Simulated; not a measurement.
Single-point calculation of GaFe₃

System: GaFe₃ (Pm-3m, 4 atoms in the cell).
Method: DFT LDA, scalar-relativistic, plane waves, PAW, spin-polarised.

The structure derives from an entry of the Crystallography Open Database. Figures and captions count atoms from 1; the log counts them from 0 in places.

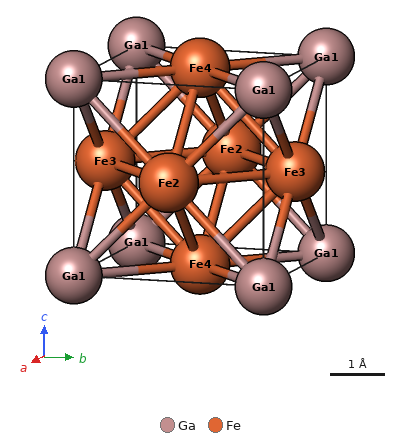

Figure 1. The structure as given in the input (ball-and-stick view of the cell of the calculation, seen slightly off an axis; atoms are numbered from 1 in the order of the input). An atom can appear more than once, as a periodic image. Near neighbours in the periodic cell (some may lie outside the picture): Ga has 12 Fe at 2.62 Å; Fe has 8 Fe at 2.62 Å and 4 Ga at 2.62 Å.

**Summary**

```csv
quantity,value
outcome,converged
space group (tolerance 0.01 Å),Pm-3m (221)
electrons treated,61
free energy,−16966.8915 eV
Fermi energy,15.811 eV
gap on the k-point mesh,none (metallic)
net moment of the cell,7.02 μB
integrated absolute moment,7.40 μB
pressure,−19.72 GPa
largest force (length of the vector),under 0.001 eV/Å
hardware,"4 threads of Intel Xeon (Sapphire Rapids), 16 GiB of memory available, shared host"
wall time,8.5 s (CPU time 26 s)
peak memory,0.57 GiB
```

**Remarks**

The cell is under a tension of 19.7 GPa at this level, so it is not at its equilibrium volume.

**Input**
```yaml
crystal:
  lattice:
    - [3.7010004599, 0.0, 0.0]
    - [0.0, 3.7010004599, 0.0]
    - [0.0, 0.0, 3.7010004599]
  atoms:
    - { symbol: Ga, position: [0.0, 0.0, 0.0] }
    - { symbol: Fe, position: [0.0, 0.5, 0.5], spin: 2.5 }
    - { symbol: Fe, position: [0.5, 0.0, 0.5], spin: 2.5 }
    - { symbol: Fe, position: [0.5, 0.5, 0.0], spin: 2.5 }
basis:
  ecutwfc: 420
  ecutrho_ratio: 4
kpoints:
  mp_grid: { grid: [10, 10, 10] }
hamiltonian:
  xc: lda
scf:
  occupations: { method: gaussian, width: 0.05 }
output:
  forces: true
  stress: true
  eigenvalues: true
  populations: true
magnetization:
  spin_polarized: true
```

Command:
```bash
dft run input.yaml --threads 4 --pin off --max-ram 9216MiB --backend cpu --events-out ev --progress --plain --runs-dir out
```

**Log**
```
Engine: dft, x86_64-unknown-linux-gnu
Pseudopotentials: kind: paw
Pseudopotential: Ga, paw, valence charge 13, recommended cutoff 420 eV (normal), Ga.paw
Pseudopotential: Fe, paw, valence charge 16, recommended cutoff 420 eV (normal), Fe.paw
Functional definition: SPW92
  exchange = slater_x
  correlation = pw_c
Crystal: 4 atoms, lattice volume = 50.694 Å³
Basis set: ecut = 420 eV, 1021 PW (Γ)
Bands: 42, of which v1, the nominal top of the filled ones, is band 31 counted from 1 (30 counted from 0)
Symmetry: 48 space group operations
Space group: Pm-3m (ITA 221), of the structure as read, at distance tolerance 3.7e-5 Å
Magnetic group: BNS 221.92 (UNI 1594), of the structure as read, at distance tolerance 3.7e-5 Å
k-points: 56 of 1000
Non-local potential: Ga, projectors of the file, l = 0: 2, l = 1: 2, l = 2: 3, l = 3: 1
Non-local potential: Fe, projectors of the file, l = 0: 3, l = 1: 2, l = 2: 3, l = 3: 1
PAW form: soft (Blöchl's): semilocal exchange-correlation on the pseudo side does not see the compensation charge
PAW frozen core: Ga, regenerated for the run's functional, and the local potential with it (the file was generated under x = pbe(κ = 0.804, μ = 0.2195149727645171), c = pbe(β = 0.06672455060314922))
PAW frozen core: Fe, regenerated for the run's functional, and the local potential with it (the file was generated under x = pbe(κ = 0.804, μ = 0.2195149727645171), c = pbe(β = 0.06672455060314922))
PAW one-centre angular grid: Ga, 590 points (default); XC on 64 Gauss nodes
PAW one-centre angular grid: Fe, 590 points (default); XC on 64 Gauss nodes
Initial density: superposition of atomic densities (chi_scale 0.1, normalization cell)
Starting moments: Σ|m| = 7.5 μB on 3 of 4 sites
Initial wavefunctions: pseudopotential atomic-orbital guess
Functional: x = slater, c = lda
SCF iter   1: F=—  HF=-16966.495931 eV  |F-HF|=—  |Δ(HF+E_count)|=         —  Δρ=5.99e-2 (↑4.56e-2 ↓5.99e-2)  dr2=3.14e0  dr2_m=2.06e-1  M=6.793 μB ∫|m|=7.050 μB  β_m=0.30  ethr=3.10e-3  ⟨swp⟩=5.5  Hψ=15994  notcnv=0  defer=19
Mixer restart at iter 1: flushing history
preconditioner: auto → Kerker (q_TF=auto, 2.814 Å⁻¹)  [metal: Δε(μ)=0.026 eV  Ē_g=10.502 eV  σ=0.050 eV  W_gap=0.28  n_scr=18 (ndim 8)  ℏωp=31.7 eV  f_vac=0.000  D(μ)=2.56/eV (n_scr^D=26)]
spin=Collinear: Kerker preconditioning applied to the charge; magnetization (m = ρ↑ − ρ↓) channel mixes plain (no charge-response kernel on spin).
SCF iter   2: F=—  HF=-16965.459630 eV  |F-HF|=—  |Δ(HF+E_count)|=    1.04e0  Δρ=3.56e-2 (↑1.42e-2 ↓3.56e-2)  dr2=5.16e-1  dr2_m=2.12e-1  M=7.076 μB ∫|m|=7.384 μB  β_m=0.38  ethr=3.10e-3  ⟨swp⟩=2.7  Hψ=7615  notcnv=0  defer=391
SCF iter   3: F=—  HF=-16966.123577 eV  |F-HF|=—  |Δ(HF+E_count)|=   6.64e-1  Δρ=1.68e-2 (↑1.65e-2 ↓1.68e-2)  dr2=3.07e-1  dr2_m=8.46e-2  M=7.082 μB ∫|m|=7.421 μB  β_m=0.66  ethr=8.46e-4  ⟨swp⟩=2.1  Hψ=5597  notcnv=0  defer=392
SCF iter   4: F=—  HF=-16966.812034 eV  |F-HF|=—  |Δ(HF+E_count)|=   6.88e-1  Δρ=1.51e-2 (↑1.51e-2 ↓5.76e-3)  dr2=2.47e-1  dr2_m=2.27e-2  M=7.047 μB ∫|m|=7.413 μB  β_m=0.83  ethr=5.03e-4  ⟨swp⟩=3.0  Hψ=7431  notcnv=0  defer=392
SCF iter   5: F=—  HF=-16966.906099 eV  |F-HF|=—  |Δ(HF+E_count)|=         —  Δρ=6.70e-3 (↑3.38e-3 ↓6.70e-3)  dr2=2.11e-2  dr2_m=3.33e-3  M=7.016 μB ∫|m|=7.389 μB  β_m=0.83  ethr=4.05e-4  ⟨swp⟩=3.0  Hψ=9219  notcnv=0  defer=386
Mixer restart at iter 5: flushing history
SCF iter   6: F=—  HF=-16966.912042 eV  |F-HF|=—  |Δ(HF+E_count)|=   5.94e-3  Δρ=4.03e-3 (↑4.03e-3 ↓3.11e-3)  dr2=1.51e-2  dr2_m=9.01e-4  M=7.022 μB ∫|m|=7.404 μB  β_m=0.66  ethr=3.46e-5  ⟨swp⟩=3.1  Hψ=8898  notcnv=0  defer=390
SCF iter   7: F=—  HF=-16966.891512 eV  |F-HF|=—  |Δ(HF+E_count)|=   2.05e-2  Δρ=1.34e-3 (↑4.72e-4 ↓1.34e-3)  dr2=9.62e-4  dr2_m=2.48e-4  M=7.021 μB ∫|m|=7.403 μB  β_m=0.83  ethr=2.48e-5  ⟨swp⟩=2.1  Hψ=7848  notcnv=0  defer=390
SCF iter   8: F=—  HF=-16966.891685 eV  |F-HF|=—  |Δ(HF+E_count)|=   1.72e-4  Δρ=1.02e-3 (↑1.02e-3 ↓4.45e-4)  dr2=6.08e-4  dr2_m=4.19e-5  M=7.023 μB ∫|m|=7.408 μB  β_m=0.62  ethr=1.58e-6  ⟨swp⟩=2.0  Hψ=7269  notcnv=0  defer=390
SCF iter   9: F=—  HF=-16966.891466 eV  |F-HF|=—  |Δ(HF+E_count)|=   2.18e-4  Δρ=2.23e-4 (↑2.23e-4 ↓1.50e-4)  dr2=3.87e-5  dr2_m=1.12e-6  M=7.022 μB ∫|m|=7.407 μB  β_m=0.81  ethr=9.97e-7  ⟨swp⟩=2.5  Hψ=7192  notcnv=0  defer=390
SCF iter  10: F=—  HF=-16966.891465 eV  |F-HF|=—  |Δ(HF+E_count)|=   1.23e-6  Δρ=4.80e-5 (↑4.80e-5 ↓2.74e-5)  dr2=3.30e-6  dr2_m=3.14e-7  M=7.022 μB ∫|m|=7.407 μB  β_m=0.87  ethr=6.35e-8  ⟨swp⟩=2.0  Hψ=6066  notcnv=0  defer=390
SCF iter  11: F=—  HF=-16966.891466 eV  |F-HF|=—  |Δ(HF+E_count)|=   4.43e-7  Δρ=2.18e-5 (↑2.18e-5 ↓1.42e-5)  dr2=4.90e-7  dr2_m=9.39e-9  M=7.022 μB ∫|m|=7.407 μB  β_m=0.94  ethr=5.41e-9  ⟨swp⟩=2.3  Hψ=6675  notcnv=0  defer=390
SCF iter  12: F=—  HF=-16966.891466 eV  |F-HF|=—  |Δ(HF+E_count)|=   4.24e-8  Δρ=6.56e-6 (↑6.56e-6 ↓5.18e-6)  dr2=6.04e-8  dr2_m=3.86e-10  M=7.022 μB ∫|m|=7.407 μB  β_m=0.97  ethr=8.03e-10  ⟨swp⟩=2.0  Hψ=5708  notcnv=0  defer=390
SCF iter  13: F=-16966.891466 eV  HF=-16966.891466 eV  |F-HF|=1.31e-9  |Δ(HF+E_count)|=   1.30e-8  Δρ=1.23e-6 (↑9.65e-7 ↓1.23e-6)  dr2=1.74e-9  dr2_m=1.30e-11  M=7.022 μB ∫|m|=7.407 μB  ethr=9.90e-11  ⟨swp⟩=7.6  Hψ=19390  notcnv=0
SCF 1 converged in 13 iterations: F = -16966.891466 eV  dr2 = 1.74e-9
  greatest PAW one-centre occupation: 1.003 electrons in one spin orbital (limit 2), on the Fe atom at site 2 (counted from 0), in its partial waves of l = 1
```

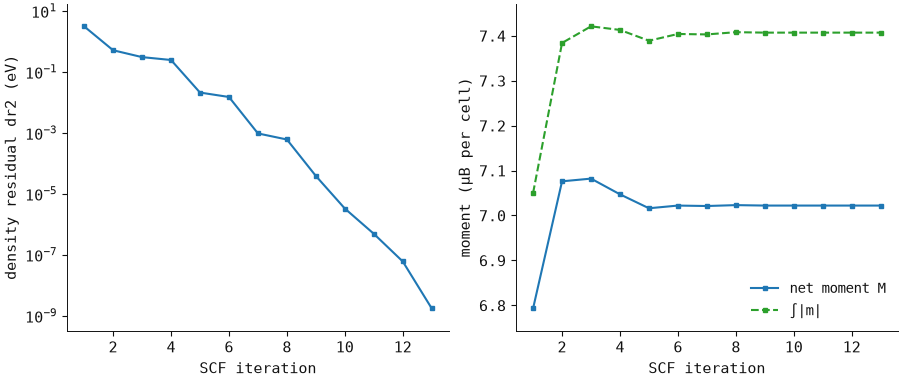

Figure 2. Convergence of the self-consistent field: density residual dr2 and magnetic moment against the SCF iteration. The residual falls at every step. The net moment goes from 6.8 to 7.0 μB per cell.

```
SCF converged after 13 iterations
Magnetization: 7.0215 μB (34.0108 up, 26.9892 down)
Absolute magnetization: 7.4039 μB (∫|ρ↑−ρ↓|, with the PAW one-centre terms)
Spin contamination: 0.1184 ħ² per cell (⟨S²⟩ above its minimum at these occupations)
Per-site moments (μB) at R_I (Å): [(-0.09048458084585674, 1.079513540477551), (2.379912313238408, 1.079513540477551), (2.379912313238407, 1.079513540477551), (2.3799123132384072, 1.079513540477551)]
Free energy (F): -16966.891466 eV
Harris-Foulkes:  -16966.891466 eV  (|F-HF|=1.31e-9)
Internal energy: -16966.889627 eV  (E = F + TS)
E sigma→0 (E₀):  -16966.890546 eV
Entropy (-TS):   -0.001839 eV (-0.460 meV/atom)
Fermi energy:    15.810680 eV
--- Per-component energies (eV) ---
  E_band       = -711.362980
  E_kinetic    = 1165.102586
  E_local      = -8161.749951  (includes V_loc(G=0)·N_el)
  E_nonlocal   = 1098.467510
  E_hartree    = 3505.099904
  E_xc         = -418.659340
  E_vxc        = -511.350481  (∫ρ·V_xc dr)
  E_paw        = -5831.333758  (= ΣΔE_a)
  E_vpaw       = -1312.030521  (= ΣTr[D̂ρ^β])
  E_aug_tail   = 0.002228  (compensation charges beyond the density's cutoff)
  E_ewald      = -8326.751893
  E_core_change = 2.933087  (= ΣΔE_core)
  E_smearing   = -0.001839  (= −TS)
  E_closure    = 0.000000  (closes the sum)
  Σ components = -16966.891466   (vs F -16966.891466, Δ=0.00e0)
--- Forces (eV/Å), atoms counted from 1 ---
  atom   1  Ga    -0.00000000     0.00000000     0.00000000
  atom   2  Fe     0.00000000     0.00000000    -0.00000000
  atom   3  Fe     0.00000000    -0.00000000    -0.00000000
  atom   4  Fe     0.00000000    -0.00000000     0.00000000
  max |Σ_I F_I| component: 8.60e-29 eV/Å
--- Stress (GPa, compression-positive) ---
      -19.716545       0.000000       0.000000
       -0.000000     -19.716545      -0.000000
        0.000000      -0.000000     -19.716545
  P = ⅓ Tr σ = -19.7165 GPa (-197.165 kbar)
--- Band table (eV; the first three rows and the last of 112) ---
  k-point 0 ↑: bands = ["-71.5525", "-71.5052", "-71.5052", "-38.0554", "-38.0554", "-38.0554", "-37.9695", "-37.9695", "-37.9695", "-37.8342", "-37.8342", "-37.8342", "1.2731", "1.2731", "1.3095", "1.3095", "1.3095", "5.6117", "10.8403", "12.1256", "12.1256", "12.2975", "12.2975", "12.2975", "14.0971", "14.0971", "14.0971", "14.7471", "14.7471", "15.2863", "15.6805", "15.6805", "15.6805", "16.1709", "16.1709", "16.1709", "20.7040", "22.9285", "22.9285", "26.4026", "26.4026", "26.4026"]
  k-point 1 ↑: bands = ["-71.5515", "-71.5062", "-71.5052", "-38.0529", "-38.0529", "-38.0517", "-37.9702", "-37.9702", "-37.9697", "-37.8385", "-37.8360", "-37.8360", "1.2749", "1.2796", "1.3100", "1.3102", "1.3102", "5.7238", "10.8864", "12.0414", "12.1948", "12.3094", "12.3094", "12.3209", "14.0010", "14.0010", "14.0675", "14.6751", "14.7459", "15.2385", "15.3523", "15.3523", "15.6767", "15.6806", "16.6843", "16.6843", "20.9996", "22.9322", "23.4194", "26.0520", "26.1747", "26.1747"]
  k-point 2 ↑: bands = ["-71.5485", "-71.5091", "-71.5051", "-38.0457", "-38.0457", "-38.0409", "-37.9726", "-37.9726", "-37.9703", "-37.8507", "-37.8409", "-37.8409", "1.2798", "1.2966", "1.3114", "1.3121", "1.3121", "6.0549", "10.9659", "11.7636", "12.3361", "12.3361", "12.3862", "12.3919", "13.7987", "13.7987", "13.9861", "14.4146", "14.7372", "14.8802", "14.9794", "14.9794", "15.1026", "15.6809", "17.5481", "17.5481", "21.2969", "22.9440", "24.6722", "25.2585", "25.2585", "25.5634"]
  k-point 55 ↓: bands = ["-68.8855", "-68.8855", "-68.8855", "-35.5330", "-35.5330", "-35.5330", "-35.5078", "-35.3466", "-35.3466", "-35.3466", "-35.2316", "-35.2316", "1.2639", "1.2639", "1.2639", "1.3575", "1.3575", "9.3738", "13.1528", "13.1528", "13.1528", "13.7394", "13.7394", "13.7394", "15.3999", "15.3999", "15.3999", "15.9063", "16.4838", "16.4838", "16.4838", "16.7469", "16.7469", "17.6686", "17.6686", "17.6686", "18.9565", "21.6132", "21.6132", "21.6132", "33.2865", "33.2865"]
--- Löwdin populations: 4 sites ---
  site symbol       q [e]    m [muB]
     0     Ga     13.9264    -0.2367
     1     Fe     15.5344     2.4322
     2     Fe     15.5344     2.4322
     3     Fe     15.5344     2.4322
  spilling = 0.007711 (of n_electrons = 61.000000)
```

**File populations.tsv**
```
# site	symbol	l	j	q_up	q_dn
# orbitals = lowdin
# n_electrons = 61.000000
# spilling = 0.007711
0	Ga	0_4S	-	0.684997	0.659797
0	Ga	1_4P	-	1.164253	1.431987
0	Ga	2_3D	-	4.995554	4.989770
1	Fe	0_3S	-	0.988610	0.989469
1	Fe	0_4S	-	0.337037	0.333008
1	Fe	1_3P	-	2.997047	2.996963
1	Fe	2_3D	-	4.660596	2.231697
2	Fe	0_3S	-	0.988610	0.989469
2	Fe	0_4S	-	0.337037	0.333008
2	Fe	1_3P	-	2.997047	2.996963
2	Fe	2_3D	-	4.660596	2.231697
3	Fe	0_3S	-	0.988610	0.989469
3	Fe	0_4S	-	0.337037	0.333008
3	Fe	1_3P	-	2.997047	2.996963
3	Fe	2_3D	-	4.660596	2.231697
```

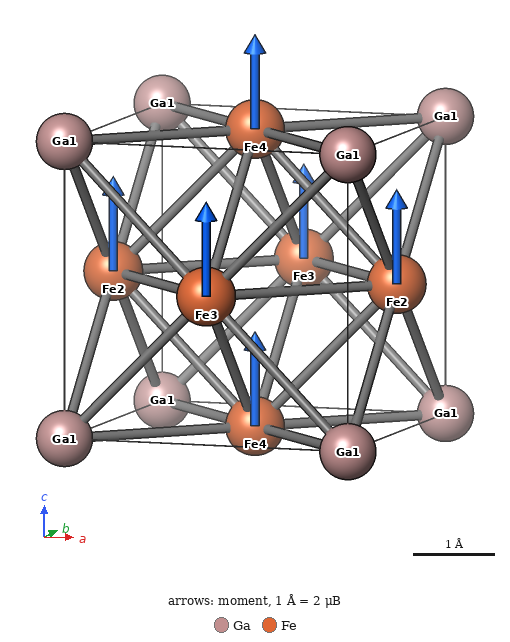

Figure 3. Magnetic moments of the sites as blue arrows (ball-and-stick view of the cell of the calculation, seen slightly off an axis; atoms are numbered from 1 in the order of the input); small moments hardly show. The run is collinear, so the axis drawn is arbitrary. Site moments: all 3 Fe atoms (2.38 μB); Ga1 (−0.09 μB). They are counted near the atoms and needn't add up to the moment of the cell.
